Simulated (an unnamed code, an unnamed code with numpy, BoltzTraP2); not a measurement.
# NaLaS2: band edges, effective masses and transport, part 3 of 4

Aim: where do the bands of NaLaS2 have their extrema, how heavy are electrons and holes, and what Seebeck coefficient follows?

unnamed code; DFT LDA, scalar-relativistic, plane waves, PAW.

So far, gap on the ground-state mesh (eV): step 2 (a first look on a coarse mesh) 0.705; step 3 (relaxing the structure, k-mesh 6×6×6) 0.549; step 4 (relaxation, k-mesh 10×10×6) 0.544; step 5 (tight relaxation) 0.546; step 7 (curvature at the band edges) 0.546.

## (8) Transport from the interpolated bands

The bands are interpolated by star functions and summed on a fine mesh. With rigid bands and one relaxation time τ, the Seebeck coefficient is free of τ and the conductivities scale with it.

This step: DFT LDA, scalar-relativistic, plane waves, PAW (unnamed code with numpy post-processing).

Numbers from this step:

```yaml
hole_density_of_states_mass_at_300_k: 2.97 m_e, all valleys
electron_density_of_states_mass_at_300_k: 0.895 m_e, all valleys; rough where light
gap_used: 0.5463 eV
```

Rigid bands, constant relaxation time; rows that the mesh does not resolve are left out; y agrees with x. Transport, by row, the first 40 of 48 rows:

```
T (K)  doping (cm^-3, + holes)  mu - E_VBM (eV)  S x (uV/K)  S z (uV/K)  sigma/tau x (1/(Ω m s))  sigma/tau z (1/(Ω m s))  kappa_e/tau x (W/(m K s))  kappa_e/tau z (W/(m K s))  S² sigma/tau x (W/(m K² s))  S² sigma/tau z (W/(m K² s))  R_H, B along z (cm³/C)  Lorenz number (1e-8 V²/K²)  conductivity mass (m_e)  minority/majority carriers  mean S with tau ~ 1/DOS (uV/K)
  300                 -1.00e21            0.955       -18.4         8.1                  6.94e19                  1.84e17                    5.01e14                    1.34e12                      2.35e10                     12000000                -0.00623                         2.4                    0.608                    1.20e-17                           -15.1
  300                 -3.00e20           0.7083       -58.3         0.4                  2.39e19                  2.37e17                    1.55e14                    1.53e12                      8.12e10                        43200                 -0.0208                        2.16                    0.528                    5.40e-13                           -51.4
  300                 -1.00e20           0.6207      -122.5       -58.9                  8.35e18                  1.87e17                    5.02e13                    8.01e11                      1.25e11                       6.48e8                 -0.0625                           2                    0.501                    4.80e-11                           -90.3
  300                 -3.00e19           0.5665      -205.5      -153.1                  2.56e18                  7.94e16                    1.51e13                    2.85e11                      1.08e11                       1.86e9                  -0.208                        1.95                    0.487                     1.30e-9                          -154.3
  300                 -1.00e19           0.5307        -292      -244.4                  8.61e17                  2.92e16                    4.99e12                    9.96e10                      7.34e10                       1.74e9                  -0.624                        1.92                    0.483                     1.60e-8                          -235.6
  300                 -3.00e18           0.4969      -392.7      -346.8                  2.59e17                  9.06e15                    1.49e12                    3.04e10                      4.00e10                       1.09e9                   -2.08                         1.9                    0.481                     1.90e-7                          -334.3
  300                 -1.00e18           0.4677      -486.4        -441                  8.65e16                  3.05e15                    4.96e11                    1.04e10                      2.05e10                       5.93e8                   -6.24                         1.9                     0.48                     1.80e-6                          -427.5
  300                 -1.00e17           0.4078      -684.3      -627.9                  8.66e15                  3.08e14                    4.99e10                     3.40e9                       4.05e9                       1.21e8                   -62.4                        1.95                     0.48                     1.80e-4                          -625.2
  300                  1.00e17           0.1851       913.1       895.3                  1.10e15                  8.46e15                     9.07e9                    6.12e10                       9.16e8                       6.78e9                    16.2                        2.48                    0.793                     1.80e-4                             752
  300                  1.00e18           0.1255         718         697                  1.10e16                  8.46e16                    6.50e10                    6.10e11                       5.66e9                      4.11e10                     1.7                        2.32                    0.794                     1.80e-6                           558.3
  300                  3.00e18           0.0971       623.5       602.7                  3.29e16                  2.54e17                    1.94e11                    1.83e12                      1.28e10                      9.21e10                   0.564                        2.31                    0.794                     2.00e-7                           464.2
  300                  1.00e19           0.0657         520         500                  1.10e17                  8.42e17                    6.46e11                    6.05e12                      2.97e10                      2.11e11                   0.168                        2.31                    0.796                     1.80e-8                           362.1
  300                  3.00e19           0.0366       426.1       408.4                  3.31e17                  2.51e18                    1.93e12                    1.79e13                      6.01e10                      4.18e11                  0.0553                        2.28                      0.8                     1.90e-9                           272.1
  300                  1.00e20           0.0033       324.6       313.6                  1.11e18                  8.16e18                    6.41e12                    5.64e13                      1.17e11                      8.03e11                  0.0158                        2.22                    0.814                    1.60e-10                           183.7
  300                  3.00e20          -0.0304       235.5       235.9                  3.34e18                  2.35e19                    1.91e13                    1.52e14                      1.85e11                      1.31e12                 0.00481                         2.1                    0.839                    1.50e-11                           125.8
  300                  1.00e21          -0.0763       147.2       156.8                  1.06e19                  7.57e19                    6.33e13                    4.32e14                      2.30e11                      1.86e12                 0.00122                        1.92                    0.872                    7.40e-13                            99.7
  600                 -1.00e21           0.9533       -37.5        15.4                  6.90e19                  1.84e17                    9.43e14                    2.64e12                      9.69e10                     43700000                -0.00624                        2.28                    0.612                     6.20e-9                           -30.8
  600                 -3.00e20           0.7005      -103.2       -23.5                  2.33e19                  2.10e17                    2.65e14                    2.01e12                      2.49e11                       1.16e8                 -0.0208                        1.89                    0.541                     2.80e-6                             -91
  600                 -1.00e20           0.5937      -185.8      -102.3                  8.08e18                  1.29e17                    8.37e13                    1.30e12                      2.79e11                       1.35e9                 -0.0625                        1.73                    0.519                     6.50e-5                          -159.2
  600                 -3.00e19            0.514      -283.6      -151.7                  2.46e18                  5.11e16                    2.51e13                    2.47e12                      1.98e11                       1.18e9                  -0.208                        1.77                     0.51                       0.001                          -246.9
  600                 -1.00e19           0.4526      -373.9        80.4                  8.33e17                  2.49e16                    9.52e12                    5.42e12                      1.16e11                       1.61e8                  -0.618                        2.41                    0.505                      0.0099                          -334.9
  600                 -3.00e18           0.3932      -454.5       635.9                  2.77e17                  2.90e16                    6.50e12                    5.00e12                      5.72e10                      1.17e10                   -1.84                        5.15                        -                       0.095                            -424
  600                 -1.00e18           0.3565      -466.2         763                  1.42e17                  5.00e16                    8.76e12                    3.23e12                      3.09e10                      2.91e10                   -3.45                        10.3                        -                        0.39                          -467.1
  600                 -1.00e17           0.3346      -425.2         769                  9.93e16                  7.36e16                    1.15e13                    2.55e12                      1.80e10                      4.35e10                   -4.65                        15.7                        -                        0.91                          -474.7
  600                  1.00e17           0.3296      -406.7       766.6                  9.21e16                  8.08e16                    1.23e13                    2.44e12                      1.52e10                      4.75e10                    -4.9                          17                        -                        0.91                          -472.6
  600                  1.00e18           0.3079      -274.7       746.3                  7.03e16                  1.22e17                    1.56e13                    2.22e12                       5.31e9                      6.76e10                    -5.5                        21.3                        -                        0.39                          -436.8
  600                  3.00e18           0.2715       112.9       695.1                  6.10e16                  2.43e17                    1.79e13                    2.71e12                       7.77e8                      1.18e11                   -3.53                        17.5                        -                       0.096                          -222.8
  600                  1.00e19           0.2138       511.3         602                  1.14e17                  7.39e17                    1.05e13                    6.65e12                      2.98e10                      2.68e11                  -0.221                        4.75                    0.884                        0.01                           293.6
  600                  3.00e19           0.1572       510.3       508.6                  3.15e17                  2.19e18                    6.82e12                    1.92e13                      8.21e10                      5.68e11                  0.0328                        1.94                    0.899                      0.0012                           397.5
  600                  1.00e20           0.0939       418.9       405.8                  1.04e18                  7.28e18                    1.26e13                    6.33e13                      1.82e11                      1.20e12                  0.0142                        1.57                    0.903                     1.00e-4                           325.9
  600                  3.00e20           0.0338       327.1       312.9                  3.10e18                  2.17e19                    3.52e13                    1.86e14                      3.32e11                      2.12e12                 0.00481                        1.54                     0.91                     1.10e-5                           243.8
  600                  1.00e21          -0.0393       229.5       212.9                  1.02e19                  7.06e19                    1.17e14                    6.00e14                      5.38e11                      3.20e12                 0.00145                        1.53                    0.929                     7.80e-7                           164.9
  900                 -1.00e21           0.9498       -55.9          14                  6.82e19                  1.85e17                    1.31e15                    5.19e12                      2.13e11                     36200000                -0.00626                        2.13                    0.619                     6.80e-6                           -46.3
  900                 -3.00e20           0.6841      -135.4        22.8                  2.28e19                  1.92e17                    3.60e14                    1.39e13                      4.17e11                     99700000                 -0.0209                        1.79                    0.555                     6.90e-4                          -121.2
  900                 -1.00e20           0.5549      -221.6       276.9                  7.92e18                  1.66e17                    1.26e14                    3.58e13                      3.89e11                      1.27e10                 -0.0618                           2                    0.534                       0.011                          -200.4
  900                 -3.00e19           0.4555      -299.1       597.8                  2.73e18                  2.94e17                    7.86e13                    2.97e13                      2.44e11                      1.05e11                  -0.179                        3.62                        -                        0.12                          -283.5
  900                 -1.00e19           0.4022        -313       623.7                  1.50e18                  5.30e17                    9.72e13                    2.16e13                      1.47e11                      2.06e11                  -0.314                        6.81                        -                        0.44                          -325.3
  900                 -3.00e18           0.3796      -297.6       614.1                  1.18e18                  6.96e17                    1.14e14                    1.97e13                      1.05e11                      2.63e11                  -0.382                        9.02                        -                        0.78                          -337.1
  900                 -1.00e18            0.373      -289.1         610                  1.11e18                  7.55e17                    1.20e14                    1.95e13                      9.24e10                      2.81e11                  -0.401                        9.72                        -                        0.92                          -339.3
  900                 -1.00e17           0.3701      -284.6         608                  1.07e18                  7.84e17                    1.23e14                    1.94e13                      8.70e10                      2.90e11                  -0.409                          10                        -                        0.99                            -340
```

Mean of the diagonal. Table of Seebeck coefficient by p-type doping:

```
p-type doping (cm^-3)  300 K (μV/K)  600 K (μV/K)  900 K (μV/K)
               1.0e17           907         -15.6          13.5
               1.0e18           711          65.6          16.2
               3.0e18           616           307          23.1
               1.0e19           513           542          58.7
               3.0e19           420           510           205
               1.0e20           321           414           389
               3.0e20           236           322           358
               1.0e21           150           224           264
```

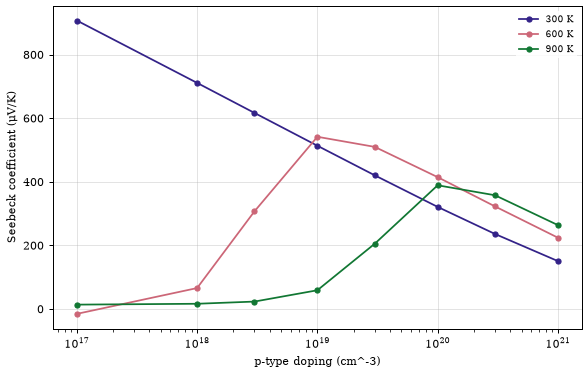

Seebeck coefficient, plotted against p-type doping.

The density of states has structure finer than the step of the table below, so its rows give means over 0.2 eV, whole bins alone (the curve runs from -1.5 to 2.04 eV). Peaks (eV: height): -1.46: 2.93, -1.06: 4.85, -0.88: 4.32, -0.32: 6.73, 1.98: 0.987.

The density of states by energy, zero at the valence-band maximum; means over each step:

```
energy (eV)  density of states (states/eV/cell)
       -1.4                                2.74
       -1.2                                2.75
       -1.0                                3.68
       -0.8                                3.53
       -0.6                                3.54
       -0.4                                5.19
       -0.2                                4.19
        0.0                               0.628
        0.2                                   0
        0.4                                   0
        0.6                               0.128
        0.8                               0.263
        1.0                               0.292
        1.2                               0.319
        1.4                               0.346
        1.6                               0.409
        1.8                               0.643
```

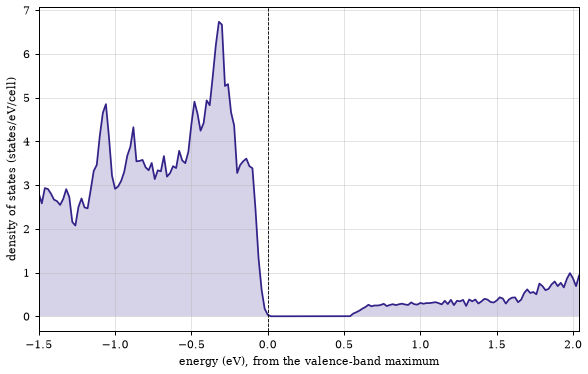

Density of states against energy.

The hot, lightly doped rows show conduction by both carriers. Its onset is set by the gap, which a semilocal level does not get right.

Settings: bands on 14×14×10 points, 1389 star functions (5 a point), sums on 81×81×60; no shift of the gap.

The thermal density-of-states mass of electrons, 0.90 mₑ, agrees with 0.82 mₑ from the curvature and the valley count.

Measured cost of this study's runs, whether or not they are used above (unnamed code, LDA, NaLaS2, 4 atoms, cutoff 420 eV), all on 2 threads of Arm Neoverse V2, shared host:

| run | k-mesh | dense mesh | runs | wall time |
| --- | --- | --- | --- | --- |
| SCF | 4×4×4 | – | 1 | 1 s |
| cell relaxation | 6×6×6 | – | 1 | 10 s |
| cell relaxation | 10×10×6 | – | 3 | 13 to 22 s each |
| SCF, dense-mesh levels and bands, from a saved state | 10×10×6 | 14×14×10 | 1 | 10 s |
| SCF and states at listed k-points, from a saved state | 10×10×6 | – | 1 | 7.5 s |

[end of part 3 of 4]

[Launcher and loader lines and one remark on files are left out of these logs.]

[Logs are printed without paths, hosts, clocks, repeated set-up lines and the standing remarks that a program may print on its own settings, such as how far it seeks lower states.]

[Hosts, paths, dates, database ids (printed as entryN), source tags and the programs' standing remarks are cut or masked in the printed files.]
